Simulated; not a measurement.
# Electronic density of states of Li₃Pb

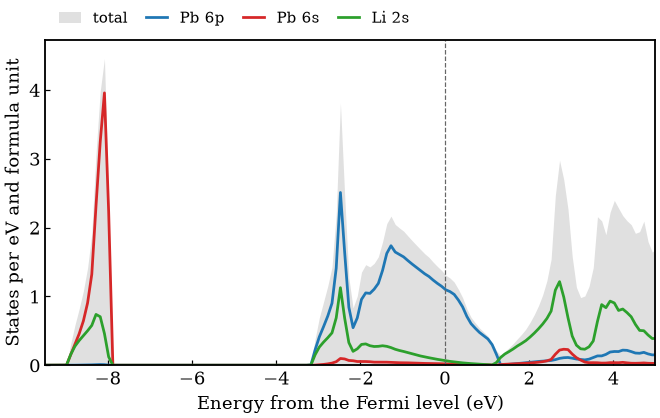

Li₃Pb, tetragonal, space group I4/mmm (No. 139), a = 4.671 Å and c = 6.689 Å. Calculated with the LDA functional (a plane-wave cutoff of 420 eV and 10 × 10 × 10 k-points); the density of states was taken on 14 × 14 × 14 k-points. Zero is the Fermi level. Much of the empty weight without a curve is what the projection leaves unassigned; the run counts them as Li 2p, though other empty shells have a part in them.

At the Fermi level the density of states is 1.3 states per eV and formula unit, mostly Pb 6p (84 %). From the Fermi level filled states run without a break down to −3.1 eV; the lowest 1 eV of this range is mostly Pb 6p (64 %) with Li 2s (31 %). The highest peak of filled states in the plot, at about −8.1 eV, is mainly Pb 6s (85 %) with Li 2s (15 %).

Spin–orbit coupling is left out. It splits the 6p states of Pb by over 1 eV, so the real states there look different. The run says nothing on whether this crystal structure is the stable one.

Cost of the run (SCF, states at listed k-points, bands and DOS, LDA, Li3Pb, 4 atoms, k-mesh 10×10×10, cutoff 420 eV, dense mesh 14×14×14): 3.4 s of wall time on 4 threads of AMD EPYC 9R45 (Zen 5), shared host.
